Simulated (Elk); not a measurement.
# Cost against accuracy in the optics of ZnSe (Stilleite), part 2 of 2

Aim: to see which settings the spectrum of ZnSe (Stilleite) depends on, and what each costs.

Elk 11.2.3 (patched build); DFT, PBE, all-electron APW+lo, Dirac cores, scalar-relativistic bands, independent-particle optical response without local fields.

So far. Step 8 (Scissors of 1.5 eV): ε∞ goes from 7.74 to 6.10, at about the same cost with the bands' step included (this step alone took 2.1 s, against 2.1 s).

## (9) Scissors of 2 eV

File elk.in:

```
tasks
  121

optcomp
  1 1

xctype
  20

nempty
  12

lorbcnd
  .true.

rgkmax
  7.0

swidth
  0.0055124

wplot
  400 100 0
  0.0 0.51449

scissor
  0.073499

sppath
  './'

avec
  0.000000000000 5.355105891965 5.355105891965
  5.355105891965 0.000000000000 5.355105891965
  5.355105891965 5.355105891965 0.000000000000

atoms
  2
  'Se.in'
  1
  0.750000000000 0.750000000000 0.750000000000   0.000 0.000 0.000
  'Zn.in'
  1
  0.000000000000 0.000000000000 0.000000000000   0.000 0.000 0.000

ngridk
  11 11 11
```

Run with:

```sh
OMP_NUM_THREADS=4 elk
```

Log:

```text
┌─────────────────────────────────┐
│ Elk code version 11.2.3 started │
└─────────────────────────────────┘

Info(readinput): the functional depends on the density's gradient
 muffin-tin radial points multiplied by    2.00000
 (not where nrmtscf is given)

┌────────────────────┐
│ Current task : 121 │
└────────────────────┘
Info(checkmt): changed muffin-tin radius of species 1 (Se) from   2.4000 to   2.2938
Info(checkmt): changed muffin-tin radius of species 2 (Zn) from   2.4000 to   2.2938

Info(findsymcrys): atomic basis shift (lattice) :
  0.2500000000      0.2500000000      0.2500000000
See GEOMETRY.OUT for new atomic positions

Info(dielectric):
 dielectric tensor written to EPSILON_ij.OUT
 optical conductivity written to SIGMA_ij.OUT
 for components
  i = 1, j = 1

┌──────────────────┐
│ Elk code stopped │
└──────────────────┘
```

Elapsed: 2.1 s, on 4 threads of Arm Neoverse V1, shared host; peak memory 0.04 GiB; 8.8 s of CPU time.

Numbers from this step:

* electronic dielectric constant ε∞, mean over x, y and z (by symmetry where fewer were run): 5.740
* main peak of Im epsilon, first axis: 7.352 eV

The Im ε has structure finer than the step of the table below, so its rows give means over 1 eV, whole bins alone (the curve runs from 0 to 14.0 eV). Peaks (eV: height): base run 3.4: 7.40, 4.0: 8.55, 5.4: 14.2, 7.0: 8.74; scissors of 2 eV 5.4: 7.40, 6.0: 8.56, 7.3: 14.2, 9.0: 8.74.

The runs together. Im ε against photon energy; means over each step:

| photon energy (eV) | base run | scissors of 2 eV |
| --- | --- | --- |
| 1 | 0.541 | 0.0344 |
| 2 | 1.44 | 0.0925 |
| 3 | 3.92 | 0.590 |
| 4 | 6.38 | 1.47 |
| 5 | 9.65 | 3.94 |
| 6 | 10.1 | 6.40 |
| 7 | 7.19 | 9.66 |
| 8 | 5.12 | 10.1 |
| 9 | 2.91 | 7.20 |
| 10 | 2.24 | 5.12 |
| 11 | 1.51 | 2.92 |
| 12 | 1.25 | 2.24 |
| 13 | 0.885 | 1.51 |

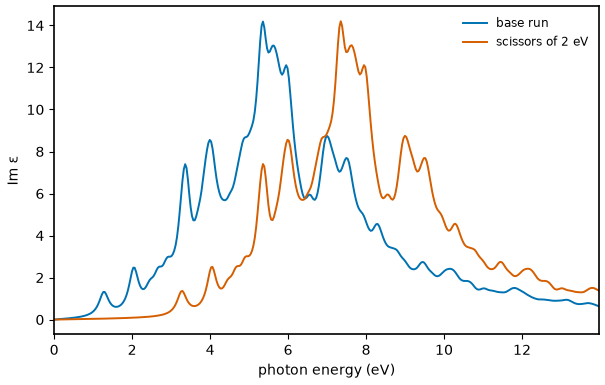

Im ε, plotted against photon energy.

ε∞ goes from 7.74 to 5.74, at about the same cost with the bands' step included (this step alone took 2.1 s, against 2.1 s).

## (10) Scissors of 3 eV

elk.in: that of step 9 with these lines changed.

```diff
@@ -26,3 +26,3 @@
 scissor
-  0.073499
+  0.110248
```

Run with:

```sh
OMP_NUM_THREADS=4 elk
```

Log:

```text
┌─────────────────────────────────┐
│ Elk code version 11.2.3 started │
└─────────────────────────────────┘

Info(readinput): the functional depends on the density's gradient
 muffin-tin radial points multiplied by    2.00000
 (not where nrmtscf is given)

┌────────────────────┐
│ Current task : 121 │
└────────────────────┘
Info(checkmt): changed muffin-tin radius of species 1 (Se) from   2.4000 to   2.2938
Info(checkmt): changed muffin-tin radius of species 2 (Zn) from   2.4000 to   2.2938

Info(findsymcrys): atomic basis shift (lattice) :
  0.2500000000      0.2500000000      0.2500000000
See GEOMETRY.OUT for new atomic positions

Info(dielectric):
 dielectric tensor written to EPSILON_ij.OUT
 optical conductivity written to SIGMA_ij.OUT
 for components
  i = 1, j = 1

┌──────────────────┐
│ Elk code stopped │
└──────────────────┘
```

Run time: 2.1 s. Hardware: 4 threads; peak memory 0.04 GiB.

This step gave:

* electronic dielectric constant ε∞, mean over x, y and z (by symmetry where fewer were run): 5.164
* main peak of Im epsilon, first axis: 8.352 eV

The Im ε has structure finer than the step of the table below, so its rows give means over 1 eV, whole bins alone (the curve runs from 0 to 14.0 eV). Peaks (eV: height): base run 3.4: 7.40, 4.0: 8.55, 5.4: 14.2, 7.0: 8.74; scissors of 3 eV 6.4: 7.41, 7.0: 8.57, 8.4: 14.2, 10.0: 8.74.

The runs together. Table of Im ε by photon energy; means over each step:

| photon energy (eV) | base run | scissors of 3 eV |
| --- | --- | --- |
| 1 | 0.541 | 0.0208 |
| 2 | 1.44 | 0.0482 |
| 3 | 3.92 | 0.102 |
| 4 | 6.38 | 0.597 |
| 5 | 9.65 | 1.47 |
| 6 | 10.1 | 3.95 |
| 7 | 7.19 | 6.40 |
| 8 | 5.12 | 9.66 |
| 9 | 2.91 | 10.1 |
| 10 | 2.24 | 7.20 |
| 11 | 1.51 | 5.12 |
| 12 | 1.25 | 2.92 |
| 13 | 0.885 | 2.24 |

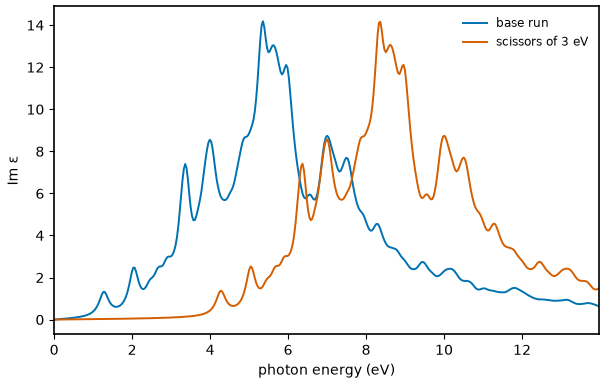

Im ε against photon energy.

ε∞ goes from 7.74 to 5.16, at about the same cost with the bands' step included (this step alone took 2.1 s, against 2.1 s).

## (11) RPA with local fields

The induced potential is part of this response.

This step: DFT, PBE, all-electron APW+lo, Dirac cores, scalar-relativistic bands, RPA, optical limit (Elk 11.2.3 (patched build)).

elk.in: that of step 10 with these lines changed.

```diff
@@ -1,3 +1,9 @@
 tasks
-  121
+  320
+
+fxctype
+  1
+
+gmaxrf
+  2.0
 
@@ -25,5 +31,2 @@
 
-scissor
-  0.110248
-
 sppath
```

Run with:

```sh
OMP_NUM_THREADS=4 elk
```

Log:

```text
┌─────────────────────────────────┐
│ Elk code version 11.2.3 started │
└─────────────────────────────────┘

Info(readinput): the functional depends on the density's gradient
 muffin-tin radial points multiplied by    2.00000
 (not where nrmtscf is given)

┌────────────────────┐
│ Current task : 320 │
└────────────────────┘
Info(checkmt): changed muffin-tin radius of species 1 (Se) from   2.4000 to   2.2938
Info(checkmt): changed muffin-tin radius of species 2 (Zn) from   2.4000 to   2.2938

Info(findsymcrys): atomic basis shift (lattice) :
  0.2500000000      0.2500000000      0.2500000000
See GEOMETRY.OUT for new atomic positions

Info(tddftlr):
 Dielectric tensor written to EPSILON_TDDFT_ij.OUT
 Inverse written to EPSINV_TDDFT_ij.OUT
 Macroscopic part written to EPSM_TDDFT_ij.OUT
 for components
  i = 1, j = 1

 Faraday angle parameters Δδ and Δβ written to FARADAY.OUT
 MOKE Kerr angle written to KERR_TDDFT.OUT
 Magnetic linear dichroism (MLD) spectrum written to MLD.OUT

 Note that the q-vector is zero and therefore the head of the
 tensor is a 3 × 3 matrix and the wings are 3 × ngrf matrices

┌──────────────────┐
│ Elk code stopped │
└──────────────────┘
```

Run time: 6.3 min. Hardware: 4 threads; peak memory 0.12 GiB.

Numbers from this step:

```
electronic dielectric constant ε∞, mean over x, y and z (by symmetry where fewer were run) : 6.949
```

The runs together. Im ε against photon energy; read off at these points:

| photon energy (eV) | base run | RPA with local fields |
| --- | --- | --- |
| 0.0 | 0 | - |
| 1.0 | 0.387 | 0.377 |
| 2.0 | 2.31 | 2.25 |
| 3.0 | 3.01 | 2.77 |
| 3.4 | 7.13 | 6.66 |
| 4.0 | 8.53 | 7.71 |
| 5.0 | 8.86 | 7.10 |
| 5.4 | 13.7 | 10.8 |
| 6.0 | 11.8 | 10.3 |
| 7.0 | 8.74 | 5.94 |
| 8.0 | 4.65 | 4.35 |
| 9.0 | 2.79 | 2.92 |
| 10.0 | 2.30 | 2.03 |
| 11.0 | 1.48 | 1.57 |
| 12.0 | 1.34 | 1.54 |
| 13.0 | 0.909 | 0.985 |

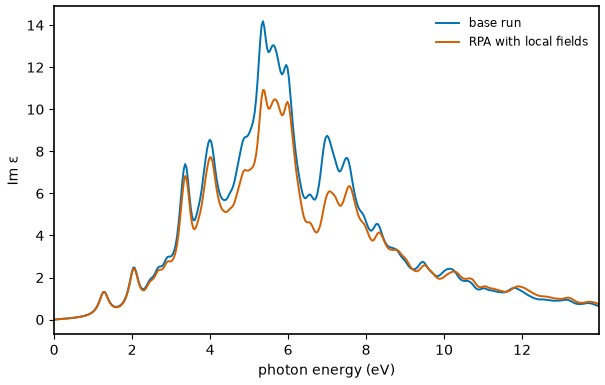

Im ε, plotted against photon energy.

ε∞ goes from 7.74 to 6.95, at 16 times the base run's time with the bands' step included (this step alone took 6.3 min, against 2.1 s).

## (12) RPA with local fields with scissors of 0.5 eV

Local fields let the induced charge screen the field inside the cell, which as a rule lowers ε, most along directions where the density is uneven.

elk.in: that of step 11 with these lines changed.

```diff
@@ -31,2 +31,5 @@
 
+scissor
+  0.018375
+
 sppath
```

Run with:

```sh
OMP_NUM_THREADS=4 elk
```

Log:

```text
┌─────────────────────────────────┐
│ Elk code version 11.2.3 started │
└─────────────────────────────────┘

Info(readinput): the functional depends on the density's gradient
 muffin-tin radial points multiplied by    2.00000
 (not where nrmtscf is given)

┌────────────────────┐
│ Current task : 320 │
└────────────────────┘
Info(checkmt): changed muffin-tin radius of species 1 (Se) from   2.4000 to   2.2938
Info(checkmt): changed muffin-tin radius of species 2 (Zn) from   2.4000 to   2.2938

Info(findsymcrys): atomic basis shift (lattice) :
  0.2500000000      0.2500000000      0.2500000000
See GEOMETRY.OUT for new atomic positions

Info(tddftlr):
 Dielectric tensor written to EPSILON_TDDFT_ij.OUT
 Inverse written to EPSINV_TDDFT_ij.OUT
 Macroscopic part written to EPSM_TDDFT_ij.OUT
 for components
  i = 1, j = 1

 Faraday angle parameters Δδ and Δβ written to FARADAY.OUT
 MOKE Kerr angle written to KERR_TDDFT.OUT
 Magnetic linear dichroism (MLD) spectrum written to MLD.OUT

 Note that the q-vector is zero and therefore the head of the
 tensor is a 3 × 3 matrix and the wings are 3 × ngrf matrices

┌──────────────────┐
│ Elk code stopped │
└──────────────────┘
```

It took 6.2 min on 4 threads; peak memory 0.12 GiB; 23 min of CPU time.

Read-outs, printed or worked out from the files:

- electronic dielectric constant ε∞, mean over x, y and z (by symmetry where fewer were run): 6.360
- main peak of Im epsilon, first axis: 5.872 eV

The runs together. Table of Im ε by photon energy; read off at these points:

| photon energy (eV) | base run | RPA with local fields with scissors of 0.5 eV |
| --- | --- | --- |
| 0.00 | 0 | - |
| 0.50 | 0.0871 | 0.0426 |
| 1.00 | 0.387 | 0.110 |
| 1.50 | 0.664 | 0.395 |
| 2.00 | 2.31 | 0.661 |
| 2.50 | 1.98 | 2.25 |
| 3.00 | 3.01 | 1.89 |
| 3.36 | 7.40 | 2.66 |
| 3.50 | 5.35 | 2.78 |
| 4.00 | 8.53 | 5.04 |
| 4.50 | 5.99 | 7.73 |
| 5.00 | 8.86 | 5.27 |
| 5.35 | 14.2 | 7.05 |
| 5.50 | 12.7 | 7.12 |
| 5.88 | 11.8 | 11.0 |
| 6.00 | 11.8 | 10.1 |
| 6.50 | 5.87 | 10.3 |
| 7.00 | 8.74 | 4.64 |
| 7.50 | 7.68 | 5.95 |
| 8.00 | 4.65 | 6.15 |
| 8.50 | 3.64 | 4.37 |
| 9.00 | 2.79 | 3.61 |
| 9.50 | 2.68 | 2.94 |
| 10.00 | 2.30 | 2.60 |
| 10.50 | 1.84 | 2.05 |
| 11.00 | 1.48 | 1.97 |
| 11.50 | 1.29 | 1.58 |
| 12.00 | 1.34 | 1.36 |
| 12.50 | 0.959 | 1.55 |
| 13.00 | 0.909 | 1.12 |
| 13.50 | 0.738 | 0.992 |

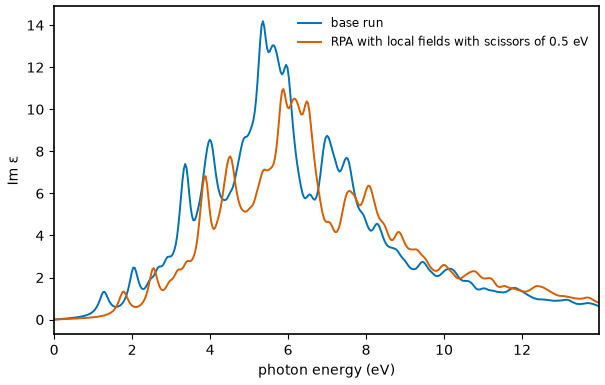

Im ε against photon energy.

ε∞ goes from 7.74 to 6.36, at 16 times the base run's time with the bands' step included (this step alone took 6.2 min, against 2.1 s). Kernel and scissors change together here, so their effects are mixed.

## (13) RPA with local fields with scissors of 1 eV

elk.in: that of step 12 with these lines changed.

```diff
@@ -32,3 +32,3 @@
 scissor
-  0.018375
+  0.036749
```

Run with:

```sh
OMP_NUM_THREADS=4 elk
```

Log:

```text
┌─────────────────────────────────┐
│ Elk code version 11.2.3 started │
└─────────────────────────────────┘

Info(readinput): the functional depends on the density's gradient
 muffin-tin radial points multiplied by    2.00000
 (not where nrmtscf is given)

┌────────────────────┐
│ Current task : 320 │
└────────────────────┘
Info(checkmt): changed muffin-tin radius of species 1 (Se) from   2.4000 to   2.2938
Info(checkmt): changed muffin-tin radius of species 2 (Zn) from   2.4000 to   2.2938

Info(findsymcrys): atomic basis shift (lattice) :
  0.2500000000      0.2500000000      0.2500000000
See GEOMETRY.OUT for new atomic positions

Info(tddftlr):
 Dielectric tensor written to EPSILON_TDDFT_ij.OUT
 Inverse written to EPSINV_TDDFT_ij.OUT
 Macroscopic part written to EPSM_TDDFT_ij.OUT
 for components
  i = 1, j = 1

 Faraday angle parameters Δδ and Δβ written to FARADAY.OUT
 MOKE Kerr angle written to KERR_TDDFT.OUT
 Magnetic linear dichroism (MLD) spectrum written to MLD.OUT

 Note that the q-vector is zero and therefore the head of the
 tensor is a 3 × 3 matrix and the wings are 3 × ngrf matrices

┌──────────────────┐
│ Elk code stopped │
└──────────────────┘
```

The job ended after 6.3 min (4 threads; peak memory 0.12 GiB).

This step gave:

| Item | Value |
| --- | --- |
| electronic dielectric constant ε∞, mean over x, y and z (by symmetry where fewer were run) | 5.903 |
| main peak of Im epsilon, first axis | 6.372 eV |

The runs together. Im ε against photon energy; read off at these points:

| photon energy (eV) | base run | RPA with local fields with scissors of 1 eV |
| --- | --- | --- |
| 0.0 | 0 | - |
| 1.0 | 0.387 | 0.0619 |
| 2.0 | 2.31 | 0.407 |
| 3.0 | 3.01 | 2.27 |
| 3.4 | 7.13 | 1.65 |
| 4.0 | 8.53 | 2.79 |
| 5.0 | 8.86 | 7.76 |
| 5.4 | 13.7 | 5.14 |
| 6.0 | 11.8 | 7.13 |
| 6.4 | 5.84 | 10.9 |
| 7.0 | 8.74 | 10.4 |
| 8.0 | 4.65 | 5.97 |
| 9.0 | 2.79 | 4.40 |
| 10.0 | 2.30 | 2.96 |
| 11.0 | 1.48 | 2.06 |
| 12.0 | 1.34 | 1.59 |
| 13.0 | 0.909 | 1.57 |

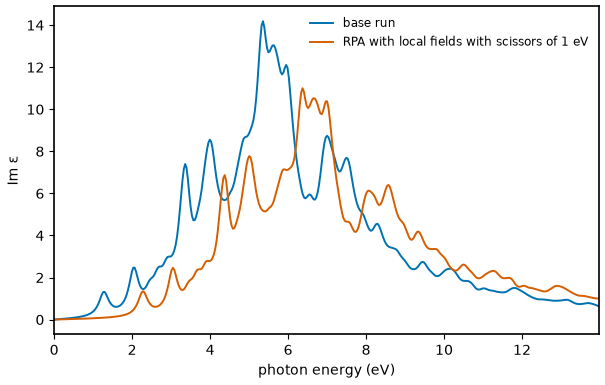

Im ε against photon energy.

ε∞ goes from 7.74 to 5.90, at 16 times the base run's time with the bands' step included (this step alone took 6.3 min, against 2.1 s). Kernel and scissors change together here, so their effects are mixed.

## (14) Cost and result

Times include the step that made the bands; memory is that of the last step alone.

Times are for 4 threads of Arm Neoverse V1, shared host. The series side by side:

| no. | run | electronic dielectric constant ε∞, mean over x, y and z (by symmetry where fewer were run) | time | memory (GiB) |
| --- | --- | --- | --- | --- |
| 1 | independent particles | 7.736 | 25 s | 0.04 |
| 2 | scissors of 0.25 eV | 7.375 | 25 s | 0.04 |
| 3 | scissors of 0.5 eV | 7.06 | 25 s | 0.04 |
| 4 | scissors of 0.75 eV | 6.781 | 25 s | 0.04 |
| 5 | scissors of 1 eV | 6.532 | 25 s | 0.04 |
| 6 | scissors of 1.5 eV | 6.101 | 25 s | 0.04 |
| 7 | scissors of 2 eV | 5.740 | 25 s | 0.04 |
| 8 | scissors of 3 eV | 5.164 | 25 s | 0.04 |
| 9 | RPA with local fields | 6.949 | 6.7 min | 0.12 |
| 10 | RPA with local fields with scissors of 0.5 eV | 6.360 | 6.6 min | 0.12 |
| 11 | RPA with local fields with scissors of 1 eV | 5.903 | 6.7 min | 0.12 |

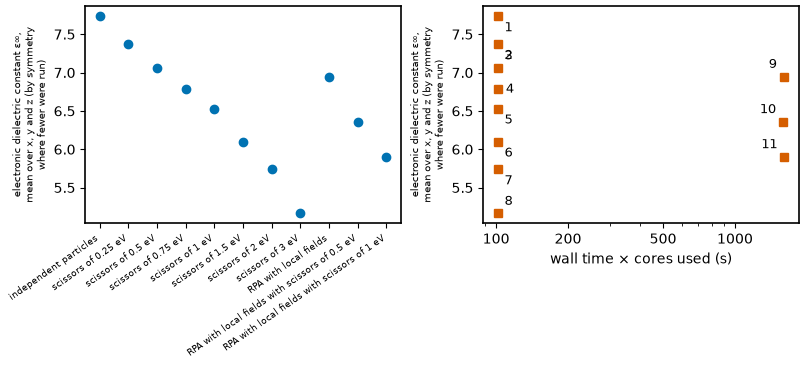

The series as plots; the last panel sets the first result against cost, with the runs numbered as in the table.

## (15) What came out

```yaml
electronic_dielectric_constant_eps_infinity_mean_over_x_y_and_z_by_symmetry_where_fewer_were_run_independent_particles: 7.74
```

ε∞ moves most in “scissors of 3 eV” (-33 %), “scissors of 2 eV” (-26 %) and “RPA with local fields with scissors of 1 eV” (-24 %). On the mesh the gap is 1.27 eV and the least direct gap 1.27 eV. Across the runs of step 14 the electronic dielectric constant ε∞, mean over x, y and z (by symmetry where fewer were run) runs from 5.16 (scissors of 3 eV) to 7.74 (independent particles), while the wall time spans a factor of 16. In the base spectrum excitons and phonon-assisted transitions are missing, and so are local fields; PBE gaps are as a rule too small, which pulls the onset down and ε∞ up. In the base run the sum runs over mesh points 0.17 Å⁻¹ apart with no interpolation, so peaks are partly noise of the mesh; over so small a direct gap single mesh points weigh heavily, so ε∞, n and their changes from run to run can be far off.

[Machine, clock and banner lines and Python warnings are left out of the logs.]

[Logs are printed without paths, hosts, clocks, repeated set-up lines and the standing remarks that a program may print on its own settings, such as how far it seeks lower states.]

[Hosts, paths, dates, database ids (printed as entryN), source tags and the programs' standing remarks are cut or masked in the printed files.]
